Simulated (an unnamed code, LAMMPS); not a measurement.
# A ladder of settings on Mg2+ triflate in trimethyl phosphate and diglyme at 380 K (131 atoms)

One fixed geometry of Mg2+ triflate in trimethyl phosphate and diglyme at 380 K (131 atoms) is solved on a ladder of settings. A setting counts as converged where the r.m.s. difference of forces stays under 1 % of the r.m.s. force.

Method: Kohn-Sham DFT, PBE+D3(BJ), PAW (set soft_2), plane waves, in the unnamed code.

### Step 1. Starting point

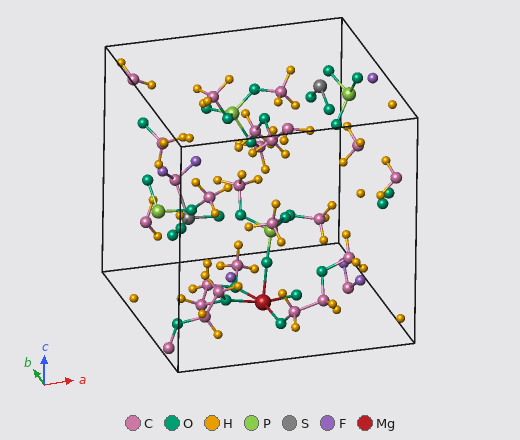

The starting structure, seen slightly off an axis (carbon pink, oxygen teal, hydrogen orange, phosphorus green, sulfur grey, fluorine purple, magnesium red). Bonds to atoms that aren't drawn are left out.

The cell holds 131 atoms: 26 C, 28 O, 64 H, 4 P, 2 S, 6 F and 1 Mg. Cell: a = 11.738 Å, b = 11.738 Å, c = 11.738 Å, α = 90.0°, β = 90.0°, γ = 90.0°. 4 trimethyl phosphate, 2 diglyme, 1 Mg2+, 2 triflate placed at random, at 1.18 g/cm³; overlaps pushed apart, then 10 ps at 550 K with divalent ions of Li, Roberts, Chakravorty and Merz (J. Chem. Theory Comput. 9, 2733 (2013)); MMFF94 bonds, angles, torsions, charges and radii (Halgren, J. Comput. Chem. 17, 490 (1996)) in harmonic and 12-6 forms; charges of ions scaled by 0.8. Snapshot after 30 ps at 380 K and fixed volume.

What the set-up can't give: The network of contacts between molecules at the start is that of the classical potential that made the cell, and needn't be the one that DFT or experiment would give. The density was typed from a rule of thumb and may lie off the real one at this temperature. Sampling is at Γ alone, for a cell whose shortest periodic width is 12 Å.

### Step 2. Making the structure

A classical potential supplies the starting structure, since it reaches far longer times than DFT.

This step: classical MD, divalent ions of Li, Roberts, Chakravorty and Merz (J. Chem. Theory Comput. 9, 2733 (2013)); MMFF94 bonds, angles, torsions, charges and radii (Halgren, J. Comput. Chem. 17, 490 (1996)) in harmonic and 12-6 forms; charges of ions scaled by 0.8 (LAMMPS 22 Jul 2025 - Update 4).

in.lmp

```
# Mg2+ triflate in trimethyl phosphate and diglyme
units real
atom_style full
boundary p p p
bond_style harmonic
angle_style harmonic
dihedral_style opls
improper_style harmonic
special_bonds lj 0 0 0.5 coul 0 0 0.75
read_data data.lmp
neigh_modify delay 0 every 1 check yes one 4000
comm_modify cutoff 12.0
timestep 0.5
thermo_style custom step time temp pe press density
thermo_modify norm yes
# push overlapping molecules apart
pair_style soft 2.6
pair_coeff * * 0.0
variable a equal ramp(1,60)
fix ad all adapt 1 pair soft a * * v_a
velocity all create 550 82305 mom yes dist gaussian
fix lim all nve/limit 0.03
fix lan all langevin 550 550 50 82306 zero yes
thermo 1000
run 3000 post no
unfix ad
pair_style lj/cut/coul/long 9.0
pair_modify mix arithmetic tail yes
pair_coeff 1 1 0.0678 3.3680   # C
pair_coeff 2 2 0.0763 3.0430   # O
pair_coeff 3 3 0.0216 2.5400   # H
pair_coeff 4 4 0.2596 3.1940   # P
pair_coeff 5 5 0.0763 3.0960   # O
pair_coeff 6 6 0.2681 3.4180   # S
# [... 20 lines left out ...]
compute msd all msd com yes
thermo 7500
fix md all nvt temp 380 380 100
run 30000 post no
print "== T380: mean square displacement over the hold $(c_msd[4]:%.2f) A^2"
unfix md
uncompute msd
write_dump all custom T380.dump id type xs ys zs modify sort id
```

Started as:

```
$ lmp -in in.lmp -log none -nocite
```

Numbers of over 12 decimals in the logs are rounded to 6 here.

The program printed:

```text
LAMMPS (22 Jul 2025 - Update 4)
Reading data file ...
  orthogonal box = (0 0 0) to (11.73759 11.73759 11.73759)
  131 atoms
  orthogonal box = (0 0 0) to (11.73759 11.73759 11.73759)
  122 bonds
  210 angles
  162 dihedrals
WARNING: Bond/angle/dihedral extent > half of periodic box length
   Step          Time           Temp          PotEng         Press         Density
         0   0              550            0.77936652     2813.5779      1.1820014
      1000   500            494.4348       1.9448891      9524.8605      1.1820014
      2000   1000           503.45538      2.0227324      678.84624      1.1820014
      3000   1500           506.71778      2.1521116      13552.363      1.1820014
PPPM initialization ...
WARNING: System is not charge neutral, net charge = -0.00016
  G vector (1/distance) = 0.30891382
  grid = 8 8 8
  estimated relative force accuracy = 2.524346e-05
   Step          Time           Temp          PotEng         Press         Density
      3000   1500           506.71778      0.47783335     1070.3859      1.1820014
      3100   1550           506.71778     -2.5421366      4491.2293      1.1820014
      3200   1600           506.71778     -2.8469538      3595.6409      1.1820014
[... 15 lines left out ...]
WARNING: Bond/angle/dihedral extent > half of periodic box length
   Step          Time           Temp          PotEng         Press         Density
      2000   1000           470.7349      -1.8819512      5534.0596      1.1820014
[... 5 lines left out ...]
WARNING: Bond/angle/dihedral extent > half of periodic box length
WARNING: Bond/angle/dihedral extent > half of periodic box length
   Step          Time           Temp          PotEng         Press         Density
[... 4 lines left out ...]
WARNING: Bond/angle/dihedral extent > half of periodic box length
WARNING: Bond/angle/dihedral extent > half of periodic box length
   Step          Time           Temp          PotEng         Press         Density
[... 2 lines left out ...]
     30000   29000          389.33909     -2.4286321      2752.8274      1.1820014
     37500   36500          358.13278     -2.3823562      3560.8164      1.1820014
     45000   44000          373.83314     -2.4949411     -1386.6719      1.1820014
     47000   46000          361.45287     -2.4047464     -8020.8479      1.1820014
WARNING: Bond/angle/dihedral extent > half of periodic box length
== T380: mean square displacement over the hold 44.51 A^2
```

The input also reads data.lmp (atoms, bonds and types; not printed here).

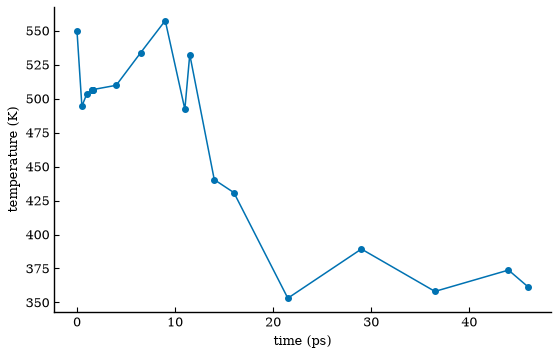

Temperature against time.

### Step 3. Plane-wave single point

This run is the reference for what follows, at a cutoff of 420 eV.

input.yaml

```yaml
crystal:
  lattice:
    - [11.73759, 0.0, 0.0]
    - [0.0, 11.73759, 0.0]
    - [0.0, 0.0, 11.73759]
  atoms:
    - { symbol: C, position: [0.76605, 0.14741, 0.34412] }
    - { symbol: O, position: [0.65921, 0.17047, 0.28717] }
    - { symbol: C, position: [0.64678, 0.10643, 0.18843] }
    - { symbol: C, position: [0.52642, 0.11282, 0.15084] }
    - { symbol: O, position: [0.4981, 0.19905, 0.06422] }
    - { symbol: C, position: [0.5014, 0.15667, 0.94686] }
    - { symbol: C, position: [0.4647, 0.24718, 0.86012] }
    - { symbol: O, position: [0.46863, 0.36182, 0.90484] }
    - { symbol: C, position: [0.45644, 0.44098, 0.81471] }
    - { symbol: H, position: [0.77115, 0.20485, 0.42152] }
    - { symbol: H, position: [0.83419, 0.16825, 0.27982] }
    - { symbol: H, position: [0.76665, 0.05738, 0.36488] }
    - { symbol: H, position: [0.71162, 0.13096, 0.12864] }
    - { symbol: H, position: [0.65566, 0.01519, 0.21232] }
    - { symbol: H, position: [0.50306, 0.02306, 0.12473] }
    - { symbol: H, position: [0.47881, 0.1262, 0.23235] }
    - { symbol: H, position: [0.46001, 0.07696, 0.9353] }
    - { symbol: H, position: [0.59017, 0.13973, 0.93512] }
    - { symbol: H, position: [0.5222, 0.24705, 0.79113] }
    - { symbol: H, position: [0.38066, 0.23839, 0.81877] }
    - { symbol: H, position: [0.52231, 0.43785, 0.75153] }
    - { symbol: H, position: [0.4416, 0.52537, 0.8574] }
    - { symbol: H, position: [0.38119, 0.4216, 0.76164] }
    - { symbol: C, position: [0.45465, 0.64007, 0.13087] }
    - { symbol: O, position: [0.41162, 0.53059, 0.08842] }
    - { symbol: C, position: [0.29706, 0.53774, 0.11052] }
    - { symbol: C, position: [0.23601, 0.43013, 0.07669] }
    - { symbol: O, position: [0.31163, 0.34522, 0.1268] }
    - { symbol: C, position: [0.25559, 0.2682, 0.2047] }
    - { symbol: C, position: [0.17309, 0.19107, 0.13975] }
    - { symbol: O, position: [0.07549, 0.2457, 0.09641] }
    - { symbol: C, position: [0.01169, 0.15951, 0.03504] }
    [... 93 atom lines left out ...]
    - { symbol: O, position: [0.4423, 0.85125, 0.25708] }
    - { symbol: C, position: [0.2903, 0.95792, 0.38959] }
    - { symbol: F, position: [0.21879, 0.90571, 0.46031] }
    - { symbol: F, position: [0.23747, 0.05919, 0.36506] }
    - { symbol: F, position: [0.38738, 0.99106, 0.4459] }
    - { symbol: Mg, position: [0.47853, 0.37475, 0.08247] }
kpoints:
  mp_grid: { grid: [1, 1, 1] }
hamiltonian:
  xc: pbe
  dispersion: d3bj
scf:
  occupations: { method: fixed }
output:
  forces: true
  stress: true
  populations: true
  dos:
    method: { smearing: { sigma: 0.15 } }
    de: 0.1
    projected: { site_lists: { C: [C], F: [F], H: [H], Mg: [Mg], O: [O] } }
  eigenvalues: true
  write_density: true
  write_potential: true
  volumetric_format: npy
  elf: true
```

Started as:

```
$ dft run input.yaml --threads 8 --pin off --max-ram 15872MiB --backend cpu --events-out ev --progress --plain --runs-dir out
```

The program printed:

```text
Engine: dft, x86_64-unknown-linux-gnu
Pseudopotentials: kind: paw
Pseudopotential: C, paw, valence charge 4, recommended cutoff 420 eV (normal), C.paw
Pseudopotential: O, paw, valence charge 6, recommended cutoff 420 eV (normal), O.paw
Pseudopotential: H, paw, valence charge 1, recommended cutoff 420 eV (normal), H.paw
Pseudopotential: P, paw, valence charge 5, recommended cutoff 420 eV (normal), P.paw
Pseudopotential: S, paw, valence charge 6, recommended cutoff 420 eV (normal), S.paw
Pseudopotential: F, paw, valence charge 7, recommended cutoff 420 eV (normal), F.paw
Pseudopotential: Mg, paw, valence charge 10, recommended cutoff 420 eV (normal), Mg.paw
[... 5 lines on functional and potentials left out ...]
Crystal: 131 atoms, lattice volume = 1617.100 Å³
Basis set: ecut = 420 eV, 31463 PW (Γ), exchange–correlation on 160×160×160 points (8 copies of the dense FFT grid, shifted against one another)
Bands: 341, of which v1, the nominal top of the filled ones, is band 210 counted from 1 (209 counted from 0)
Symmetry: 1 space group operations
Space group: P1 (ITA 1), of the structure as read, at distance tolerance 1.2e-4 Å
k-points: 1
[... 15 lines on functional and potentials left out ...]
Initial density: superposition of atomic densities (neutral atoms: chi_scale 0, normalization atom), corrected by the library's trained network
Initial wavefunctions: pseudopotential atomic-orbital guess
Functional: x = pbe(κ = 0.804, μ = 0.219515), c = pbe(β = 0.066725)
SCF iter   1: F=—  HF=-35029.116992 eV  |F-HF|=—  |Δ(HF+E_count)|=         —  Δρ=4.80e-3  dr2=5.30e-1  ethr=1.77e-3  ⟨swp⟩=5.0  Hψ=1330  notcnv=0  defer=125
preconditioner: auto → Resta (q_TF=auto, 2.179 Å⁻¹)  ε∞=2.3  [insulator: Δε(μ)=4.369 eV  Ē_g=15.873 eV  n_scr=256 (ndim 8)  ℏωp=18.4 eV  f_vac=0.329  ε∞_Penn≈2.3]
SCF iter   2: F=—  HF=-35028.993267 eV  |F-HF|=—  |Δ(HF+E_count)|=   1.24e-1  Δρ=2.51e-3  dr2=1.25e-1  ethr=1.26e-4  ⟨swp⟩=3.0  Hψ=466  notcnv=0  defer=129
SCF iter   3: F=—  HF=-35028.988312 eV  |F-HF|=—  |Δ(HF+E_count)|=   4.95e-3  Δρ=1.49e-3  dr2=4.52e-2  ethr=2.98e-5  ⟨swp⟩=3.0  Hψ=425  notcnv=0  defer=129
SCF iter   4: F=—  HF=-35028.980926 eV  |F-HF|=—  |Δ(HF+E_count)|=   7.39e-3  Δρ=5.52e-4  dr2=6.22e-3  ethr=1.08e-5  ⟨swp⟩=3.0  Hψ=581  notcnv=0  defer=129
SCF iter   5: F=—  HF=-35028.980171 eV  |F-HF|=—  |Δ(HF+E_count)|=   7.54e-4  Δρ=3.35e-4  dr2=1.81e-3  ethr=1.48e-6  ⟨swp⟩=3.0  Hψ=419  notcnv=0  defer=129
SCF iter   6: F=—  HF=-35028.979783 eV  |F-HF|=—  |Δ(HF+E_count)|=   3.89e-4  Δρ=1.02e-4  dr2=1.67e-4  ethr=4.31e-7  ⟨swp⟩=3.0  Hψ=401  notcnv=0  defer=129
SCF iter   7: F=—  HF=-35028.979772 eV  |F-HF|=—  |Δ(HF+E_count)|=   1.04e-5  Δρ=4.33e-5  dr2=3.14e-5  ethr=3.98e-8  ⟨swp⟩=3.0  Hψ=457  notcnv=0  defer=129
SCF iter   8: F=—  HF=-35028.979719 eV  |F-HF|=—  |Δ(HF+E_count)|=   5.36e-5  Δρ=2.02e-5  dr2=6.55e-6  ethr=7.48e-9  ⟨swp⟩=2.0  Hψ=552  notcnv=0  defer=129
SCF iter   9: F=—  HF=-35028.979718 eV  |F-HF|=—  |Δ(HF+E_count)|=   2.66e-7  Δρ=7.16e-6  dr2=9.66e-7  ethr=1.56e-9  ⟨swp⟩=3.0  Hψ=475  notcnv=0  defer=129
SCF iter  10: F=—  HF=-35028.979719 eV  |F-HF|=—  |Δ(HF+E_count)|=   4.70e-7  Δρ=4.05e-6  dr2=2.85e-7  ethr=2.30e-10  ⟨swp⟩=2.0  Hψ=410  notcnv=0  defer=129
SCF iter  11: F=-35028.979719 eV  HF=-35028.979719 eV  |F-HF|=3.26e-8  |Δ(HF+E_count)|=   1.06e-7  Δρ=1.45e-6  dr2=4.28e-8  ethr=2.38e-11  ⟨swp⟩=24.0  Hψ=3737  notcnv=0
SCF 1 converged in 11 iterations: F = -35028.979719 eV  dr2 = 4.28e-8
  greatest PAW one-centre occupation: 1.000 electrons in one spin orbital (limit 2), on the Mg atom at site 130 (counted from 0), in its partial waves of l = 0
WARN: The output density's exchange-correlation potential varies sharply where the density is thin. Do not read a vacuum level from v_tot or v_xc, or from such a field of the output density. On a cell that repeats whose density bears no net charge and no dipole along the vacuum's axis use v_es (v_loc + v_h of the components); [...]
SCF converged after 11 iterations
Free energy (F): -35028.979719 eV
Harris-Foulkes:  -35028.979719 eV  (|F-HF|=3.26e-8)
Internal energy: -35028.979719 eV  (E = F + TS)
E sigma→0 (E₀):  -35028.979719 eV
Fermi energy:    -0.270978 eV
--- Per-component energies (eV) ---
  E_band       = -4070.129402
  E_kinetic    = 10034.871158
  E_local      = -45774.957093  (includes V_loc(G=0)·N_el)
  E_nonlocal   = 2865.444859
  E_hartree    = 18242.398767
  E_xc         = -4835.102313
  E_vxc        = -5988.606314  (∫ρ·V_xc dr)
  E_paw        = -12022.763687  (= ΣΔE_a)
  E_vpaw       = -1691.664653  (= ΣTr[D̂ρ^β])
  E_aug_tail   = -0.007239  (compensation charges beyond the density's cutoff)
  E_ewald      = -3532.241508
  E_disp       = -6.622662  (pairwise vdW)
  E_smearing   = -0.000000  (= −TS)
  E_closure    = 0.000000  (closes the sum)
  Σ components = -35028.979719   (vs F -35028.979719, Δ=0.00e0)
--- Forces (eV/Å), atoms counted from 1 ---
  atom   1  C     -0.32716193     1.44754159    -0.75487176
  atom   2  O      0.26172091     1.00689500     1.41924354
  atom   3  C      0.16033953    -0.90637664     0.80492111
  atom   4  C     -0.95049227    -0.99834640    -0.40656190
  atom   5  O     -0.83561548    -0.56978441     0.25691561
  atom   6  C      0.98798251     1.21135290     0.73314108
  atom   7  C     -1.00102292     0.36146509     0.61609317
  atom   8  O     -0.03471832    -0.72134203     0.14870081
  atom   9  C     -1.55183061     1.12596030     0.55588374
  atom  10  H      0.04517094    -0.80007319    -0.91239513
  atom  11  H     -0.07659687    -0.21492455     0.85598358
  atom  12  H      0.35254893    -0.48049056     0.38243203
  atom  13  H      0.50156321     0.05184116    -1.01390389
  atom  14  H      0.42659656    -0.04267604    -0.21338965
[...]
atom 130  F     -0.55379475    -0.73067939    -0.36388196
  atom 131  Mg    -0.12664019    -0.62349785     0.14574057
  max |Σ_I F_I| component: 1.22e-4 eV/Å
--- Stress (GPa, compression-positive) ---
        0.922517      -0.261656      -0.832070
       -0.261656      -0.172791      -0.345094
       -0.832070      -0.345095      -0.312892
  P = ⅓ Tr σ = 0.1456 GPa (1.456 kbar)
--- Band table (eV) ---
  k-point 0: bands = ["-74.2949", "-41.0810", "-41.0532", "-41.0462", [... 325 levels ...], "9.9217", "9.9518", "9.9703", "10.0539", "10.0985", "10.1464", "10.2118", "10.2315", "10.2702", "10.3056", "10.3267", "10.3478"]
--- Löwdin populations: 131 sites ---
  site symbol       q [e]
     0      C      4.2155
     1      O      6.3505
     2      C      4.0625
[...]
130     Mg      8.3817
  spilling = 0.015588 (of n_electrons = 420.000000)
```

The job ended after 6 s (8 threads of Intel Xeon 6975P-C (Granite Rapids), shared host; peak memory 2.1 GiB; 41 s of CPU time).

In the SCF lines HF is the Harris–Foulkes energy and dr2 the Hartree energy of the density residual, in eV; the loop may stop once dr2 is under the threshold and the program's other checks hold. Hψ counts applications of the Hamiltonian.

The program notes that the exchange-correlation potential is rough where the density is thin.

Read from the output:

* free energy: -35028.9797 eV
* free energy per atom: -267.3968 eV/atom
* SCF cycles: 11
* pressure: 0.1456 GPa
* r.m.s. force component: 1.045 eV/Å
* longest force: 4.804 eV/Å
* Fermi energy: -0.271 eV
* gap (highest filled to lowest empty level): 3.994 eV
* spilling of the projection: 0.01559

The r.m.s. force component of 1.0 eV/Å and the pressure of 0.15 GPa set the scale for the differences below.

### Step 4. Cutoff 350 eV

The basis is cut, and this run measures the price in accuracy. It goes from 420 to 350 eV.

input.yaml, the sections that differ from step 3:

```yaml
output:
  forces: true
  stress: true
  populations: true
  dos:
    method: { smearing: { sigma: 0.1 } }
    de: 0.1
    projected: { site_lists: { C: [C], F: [F], H: [H], Mg: [Mg], O: [O] } }
  eigenvalues: true
basis:
  ecutwfc: "350 eV"
# crystal, kpoints, hamiltonian, scf: as in step 3
```

The program printed:

```text
Warning: basis.ecutwfc = 350 eV is below the records' recommended 420 eV, and the density's cutoff is lower with it unless basis.ecutrho_ratio is high enough to keep the records' density cutoff: compare with a run at a higher cutoff
[...]
Crystal: 131 atoms, lattice volume = 1617.100 Å³
Basis set: ecut = 350 eV, 23871 PW (Γ), exchange–correlation on 144×144×144 points (8 copies of the dense FFT grid, shifted against one another)
Bands: 341, of which v1, the nominal top of the filled ones, is band 210 counted from 1 (209 counted from 0)
Symmetry: 1 space group operations
[...]
k-points: 1
[...]
SCF iter   1: F=—  HF=-35024.399904 eV  |F-HF|=—  |Δ(HF+E_count)|=         —  Δρ=5.99e-3  dr2=5.31e-1  ethr=1.77e-3  ⟨swp⟩=5.0  Hψ=1288  notcnv=0  defer=125
[...]
SCF iter  10: F=—  HF=-35024.295949 eV  |F-HF|=—  |Δ(HF+E_count)|=   3.98e-7  Δρ=3.18e-6  dr2=1.87e-7  ethr=1.83e-10  ⟨swp⟩=3.0  Hψ=397  notcnv=0  defer=129
SCF iter  11: F=-35024.295949 eV  HF=-35024.295949 eV  |F-HF|=1.34e-8  |Δ(HF+E_count)|=   7.22e-8  Δρ=1.86e-6  dr2=5.71e-8  ethr=2.38e-11  ⟨swp⟩=20.0  Hψ=2768  notcnv=0
SCF 1 converged in 11 iterations: F = -35024.295949 eV  dr2 = 5.71e-8
[...]
SCF converged after 11 iterations
Free energy (F): -35024.295949 eV
[...]
Internal energy: -35024.295949 eV  (E = F + TS)
E sigma→0 (E₀):  -35024.295949 eV
Fermi energy:    -0.272304 eV
[...]
Σ components = -35024.295949   (vs F -35024.295949, Δ=0.00e0)
--- Forces (eV/Å), atoms counted from 1 ---
  atom   1  C     -0.35117508     1.45032590    -0.76845954
  atom   2  O      0.24683413     1.03892026     1.45224341
  atom   3  C      0.12410631    -0.89237085     0.78185677
  atom   4  C     -0.92010515    -0.96034882    -0.43616510
[...]
atom 131  Mg    -0.12578385    -0.62608051     0.14423568
  max |Σ_I F_I| component: 1.28e-4 eV/Å
--- Stress (GPa, compression-positive) ---
        1.016167      -0.263798      -0.841929
       -0.263797      -0.076173      -0.334515
       -0.841929      -0.334516      -0.207831
  P = ⅓ Tr σ = 0.2441 GPa (2.441 kbar)
--- Band table (eV) ---
[...]
--- Löwdin populations: 131 sites ---
  site symbol       q [e]
     0      C      4.2157
     1      O      6.3529
     2      C      4.0623
[...]
130     Mg      8.3803
  spilling = 0.015463 (of n_electrons = 420.000000)
```

Wall time 4.7 s (8 threads); peak memory 1.7 GiB; 32 s of CPU time.

The program notes that the cutoff lies under the one recommended for these potentials.

Forces differ from the reference by 23 meV/Å r.m.s., 2.2 % of their size, over a tolerance of 1 %; the energy by +36 meV/atom and the pressure by +0.098 GPa.

(Part 1 of 4 ends here.)

[Logs are printed without paths, hosts, clocks, repeated set-up lines and the standing remarks that a program may print on its own settings, such as how far it seeks lower states.]

[Hosts, paths, dates, database ids (printed as entryN), source tags and the programs' standing remarks are cut or masked in the printed files.]

[The MMFF94 radii named for the starting cell were scaled by 0.96; in molecules described by MMFF94, hydrogen bound to N, O or S took a small fixed 12-6 site in their place.]
